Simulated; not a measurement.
# CCSD(T)/3-21G run of H2 (hydrogen)

What is the vertical singlet–triplet gap of H2 (hydrogen) at CCSD(T)/3-21G? 

The results are computed with an electronic-structure code.

23 further runs of the same task are left out: 23 set aside as unsound or not needed.

**What is known from experiment.**

H₂ is two protons held by a single σ bond made of one electron pair, and its light nuclei make zero-point motion and isotopic mass matter in almost every measured energy. Coulomb explosion imaging of a supersonic jet gives an equilibrium distance of 1.34 a.u., from a Morse fit to the measured potential [9]. This is unusually short against the accepted value of about 1.4 a.u. and is a poor test of a calculated bond length.

The strength of the bond has been measured very precisely in D₂. Laser spectroscopy of a supersonic beam gives an adiabatic ionization energy of 124745.39374 ± 0.00003 cm⁻¹ between rovibrational ground levels, and a thermochemical cycle then gives D₀ = 36748.36228 ± 0.00003 cm⁻¹ for the centroid of the N = 0 level [5]. The static well depth of D₂ is greater than D₀ by the zero-point energy, roughly 0.19 eV. The static adiabatic ionization energy lies above the measured one by roughly 0.09 eV, because the ion is more weakly bound and has less zero-point energy.

Rotation of H₂ appears in the Raman spectrum of para-enriched gas at about 3 bar and room temperature, with lines at 355 (J = 0→2), 586 (1→3), 812 (2→4) and 1032 cm⁻¹ (3→5) [6]. High in the ground-state well, the v = 11 levels of H₂ with J = 1, 3, 4 and 5 lie at 32937.7554 ± 0.0016, 33186.4791 ± 0.0016, 33380.1025 ± 0.0033 and 33615.5371 ± 0.0018 cm⁻¹ above v = 0, J = 0; they were extracted from two-photon EF–X transitions using known EF level energies [7]. They test the anharmonic part of the potential, not a harmonic frequency.

Electronic excitation weakens the bond. In VUV absorption of D₂, the B state has its v = 0 and v = 1 levels (J = 0) at 90633.47 and 91575.79 cm⁻¹ above the ground level, each ± 0.03 cm⁻¹ [4], a much smaller vibrational spacing than in the ground state. The C ¹Πᵤ⁻ level with v = 0, J = 1 lies at 99424.672 ± 0.006 cm⁻¹, an earlier laser value quoted in [4]. The Q(1) line of the D–X (0,0) band of D₂ is at 113162.66 ± 0.06 cm⁻¹ [8].

Electron energy loss shows broader envelopes. Fits averaged over beam energies of 14–25 keV put the main excitation peak at 12.67 ± 0.02 eV in H₂ and 12.80 ± 0.04 eV in D₂, for gas at about 30 K [2]. A fit with three excitation peaks at 18.6 keV, on gas with 96 % D₂, gives 11.793 ± 0.020, 12.730 ± 0.005 and 14.875 ± 0.011 eV [3]. The two D₂ values near 12.8 eV are not the same quantity: the first is the only excitation peak in its fit, the second is one of three.

The closed shell interacts only weakly with rare gases. At room temperature, the second virial coefficient of the deuteron shielding of dilute D₂, after subtraction of an estimated bulk susceptibility term, is −0.55 ± 0.20 in He, 0.27 ± 0.09 in Ne and −3.78 ± 0.62 ppm mL/mol in Ar [1]. The Ne value is a small difference of two large terms and is opposite in sign to the calculated −0.38 ppm mL/mol, so its sign is not secure.

Sources

[1] "Weak intermolecular interactions in gas-phase NMR" (2011, arXiv:1107.5261)
[2] "Electron scattering on hydrogen and deuterium molecules at 14-25 keV by the "Troitsk nu-mass" experiment" (2016, arXiv:1603.04243)
[3] "Precision measurement of the electron energy-loss function in tritium and deuterium gas for the KATRIN experiment" (2021, arXiv:2105.06930)
[4] "VUV Fourier-transform absorption study of the Lyman and Werner bands in D2" (2012, arXiv:1204.3024)
[5] "Improved Ionization and Dissociation Energies of the Deuterium Molecule" (2022, arXiv:2202.00532)
[6] "Reconversion of Parahydrogen Gas in Surfactant-Coated Glass NMR Tubes" (2023, doi:10.3390/molecules28052329)
[7] "Precision measurements and test of molecular theory in highly excited vibrational states of H2 (v = 11)" (2016, doi:10.1007/s00340-016-6570-1)
[8] "VUV Spectroscopic Study of the D^1\Pi State of Molecular Deuterium" (2013, arXiv:1301.0415)
[9] "Determination of the He-He, Ne-Ne, Ar-Ar, and H$_{2}$ interaction potential by wave function imaging" (2018, arXiv:1802.02787)

This is context; the session makes no direct comparison.

### Step 1. The structure to begin with

H2 has 2 atoms, charge 0, and is taken as a singlet. As SMILES, `[H][H]`. The coordinates come from a PBE0-D4/def2-TZVP relaxation.

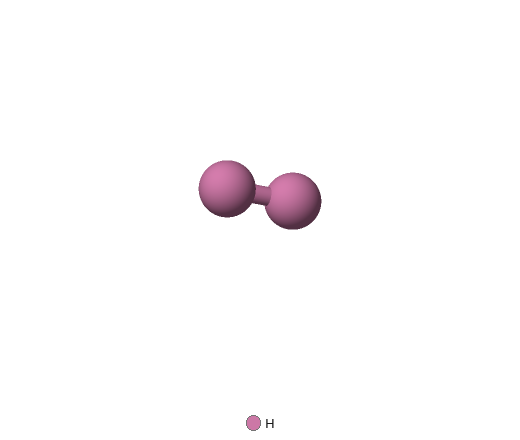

The structure, seen from a chosen angle (hydrogen pink).

### Step 2. A single-point energy at CCSD(T)/3-21G

Input file molecule.yaml:

```yaml
crystal:
  periodic: [false, false, false]
  atoms:
    - {symbol: H, position_ang: [0.319300, -0.099200, 0.165500]}
    - {symbol: H, position_ang: [-0.319300, 0.099200, -0.165500]}
basis:
  gaussian: {orbitals: 3-21G.json}
correlation: {method: ccsd_t, frozen_orbitals: {H: 0}}
accuracy: high
scf: {omitted_lower_state_checks: [cluster_reference, increment]}
```

The basis set 3-21G is read from a file made from the Basis Set Exchange's data (not shown).

Command:

```console
$ dft run molecule.yaml --threads 1 --pin off --max-ram 2610MiB --events-out events.jsonl --progress --plain --runs-dir runs
```

Standard output, shortened:

```text
Warning: RAYON_NUM_THREADS=1 ignored (pool sized by the plan → 1); use --threads N
Functional definition: HF
  name "HF"
[...]
42 factors; integrals over basis functions are off by at most 3.2e-8 eV
[...]
mean field -30.55477783 eV, -1.1228673743 hartree, gradient 3.6e-10 eV, S^2 0.000000; 0 other end points of the search recorded, 0 dependent functions left out
reference -30.55477783 eV, -1.1228673743 hartree; 1, 1 occupied and 3, 3 virtual orbitals, 42 factors
second order -0.47268486 eV of doubles, -0.00000000 eV of singles
cycle   1  -0.61146140 eV  change   -1.4e-1 eV  update   2.7e-2
[...]
cycle  17  -0.68031718 eV  change   2.7e-11 eV  update  1.5e-11
perturbative correction -0.00000000 eV, -0.0000000000 hartree
Total energy: -31.23509500 eV, -1.1478685695 hartree
Checks for a lower state left out: cluster_reference, increment
```

Wall time 0.08 s (1 thread of Arm Neoverse V1, shared host).

### Step 3. The triplet at the same level

Input file run.yaml:

```yaml
crystal:
  periodic: [false, false, false]
  atoms:
    - {symbol: H, position_ang: [0.319300, -0.099200, 0.165500]}
    - {symbol: H, position_ang: [-0.319300, 0.099200, -0.165500]}
basis:
  gaussian: {orbitals: 3-21G.json}
magnetization: {spin_polarized: true, initial_magnetization: 2}
correlation: {method: ccsd_t, frozen_orbitals: {H: 0}}
accuracy: high
scf: {omitted_lower_state_checks: [cluster_reference, increment]}
```

The basis set 3-21G is read from a file made from the Basis Set Exchange's data (not shown).

Command:

```console
$ dft run run.yaml --threads 1 --pin off --max-ram 2610MiB --events-out events.jsonl --progress --plain --runs-dir runs
```

Standard output, shortened:

```text
Warning: RAYON_NUM_THREADS=1 ignored (pool sized by the plan → 1); use --threads N
Functional definition: HF
  name "HF"
[...]
42 factors; integrals over basis functions are off by at most 3.2e-8 eV
[...]
mean field -20.44705002 eV, -0.7514152286 hartree, gradient 5.9e-8 eV, S^2 2.000000; 0 other end points of the search recorded, 0 dependent functions left out
reference -20.44705002 eV, -0.7514152286 hartree; 2, 0 occupied and 2, 4 virtual orbitals, 42 factors
second order -0.02347685 eV of doubles, -0.00000000 eV of singles
cycle   1  -0.03067093 eV  change   -7.2e-3 eV  update   5.1e-3
[...]
cycle  10  -0.03384995 eV  change   5.0e-12 eV  update  3.1e-12
perturbative correction 0.00000000 eV, 0.0000000000 hartree
Total energy: -20.48089996 eV, -0.7526591912 hartree
Checks for a lower state left out: cluster_reference, increment
```

It took 0.12 s on 1 thread of Arm Neoverse V1, shared host.

### Step 4. Results

Level: CCSD(T)/3-21G.

```
                                        quantity        value
                           singlet: total energy  -1.14787 Eh
                     singlet: correlation energy    -25.0 mEh
                         singlet: (T) correction     0.00 mEh
                          singlet: T1 diagnostic        0.004
                           triplet: total energy  -0.75266 Eh
                     triplet: correlation energy     -1.2 mEh
                         triplet: (T) correction     0.00 mEh
      triplet: ⟨S²⟩ of the reference determinant        2.000
                          triplet: T1 diagnostic        0.000
vertical energy of the triplet above the singlet    10.754 eV
```

What this shows: At this shape the triplet lies 10.75 eV (248 kcal/mol) above the singlet. The triples (singlet) make up 0.0 % of the correlation energy. The triples (triplet) make up 0.0 % of the correlation energy.
